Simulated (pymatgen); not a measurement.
# X-ray and neutron powder patterns of CuF₂

CuF₂ (space group P2₁/c, No. 14), with a = 3.320 Å, b = 4.540 Å, c = 5.343 Å and β = 121.4°. Both patterns were computed from this one structure by kinematic theory, for Cu Kα radiation (1.5418 Å) and neutrons of 1.622 Å (nuclear scattering alone). The axis d doesn’t depend on the wavelength, so lines of the same planes stand at the same place.

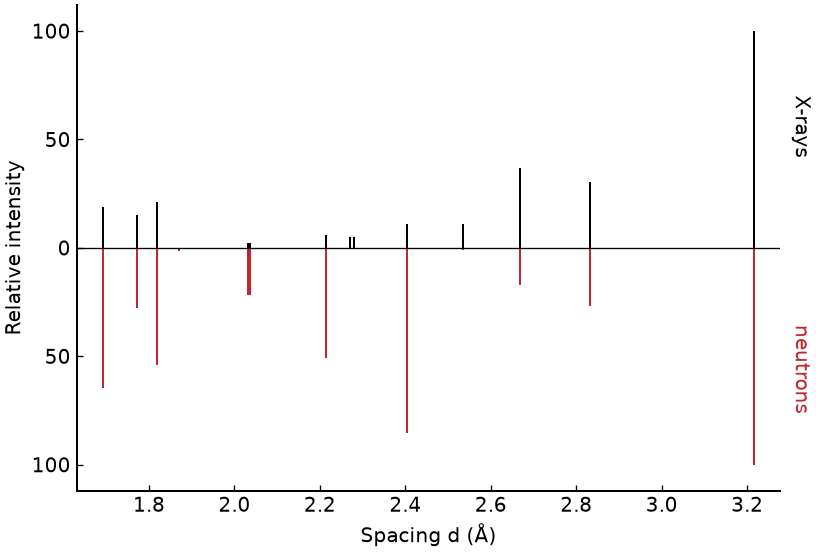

(011), at d = 3.217 Å, is the strongest line with both in the range shown. (110) goes from 11 % with X-rays to 86 % with neutrons. X-rays scatter from electrons, so Cu with 29 of them outweighs F with 9, and the atoms' scattering falls off towards small d. Neutrons scatter from nuclei, without such a fall-off, and with scattering lengths that have nothing to do with the number of electrons: 7.7 fm for Cu and 5.7 fm for F. The X-ray pattern was computed with B factors of 0.2 to 0.4 Å², the neutron pattern with the atoms at rest. Both patterns are scaled to their strongest line in the range shown; lines under about 0.5 % are missing.

Wall times of the underlying runs (pymatgen, CuF2), all on 1 thread of Arm Neoverse V2, shared host:

| run | wall time |
| --- | --- |
| X-ray powder pattern | 1.3 s |
| neutron powder pattern | 1.3 s |
